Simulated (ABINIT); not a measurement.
# The band structure of BN

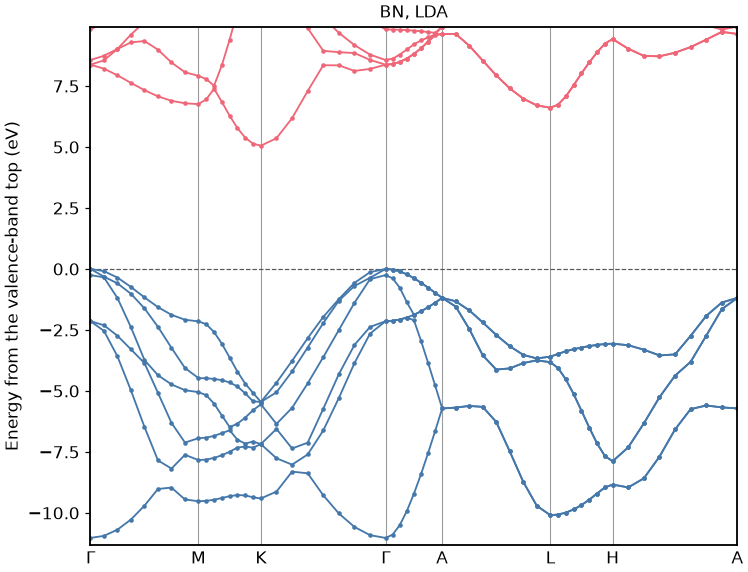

BN, hexagonal, space group P6₃mc (No. 186), with a = 2.536 Å and c = 4.199 Å. These bands were calculated in ABINIT with the LDA functional (a plane-wave cutoff of 980 eV). Dots are the computed points. Zero is the top of the valence band.

On the lines shown, the highest filled state is at Γ, the lowest empty one at K. The gap between them is 5.05 eV and indirect; the smallest vertical gap is 8.29 eV, between Γ and M (about 25 % of the way from Γ). The uppermost set of filled bands, six in number, spans 11.0 eV on these lines. Gaps from LDA tend to fall short of measured ones, often by a third or more.

```
point  highest filled (eV)  lowest empty (eV)  difference (eV)
    Γ                 0.00               8.37             8.37
    M                −2.15               6.76             8.91
    K                −5.45               5.05            10.50
    A                −1.19               9.63            10.82
    L                −3.60               6.61            10.20
    H                −3.07               9.42            12.49
```

Measured cost of this study's runs, whether or not they are used above (ABINIT, LDA, BN, 4 atoms, cutoff 36 Ha), all on 4 MPI ranks of Arm Neoverse V1, shared host:

| run | k-mesh | wall time |
| --- | --- | --- |
| SCF | 9×9×6 | 9.5 s |
| bands | – | 9 s |

Each time is that of one step. Some steps read the files of earlier runs, which need not all be listed here.
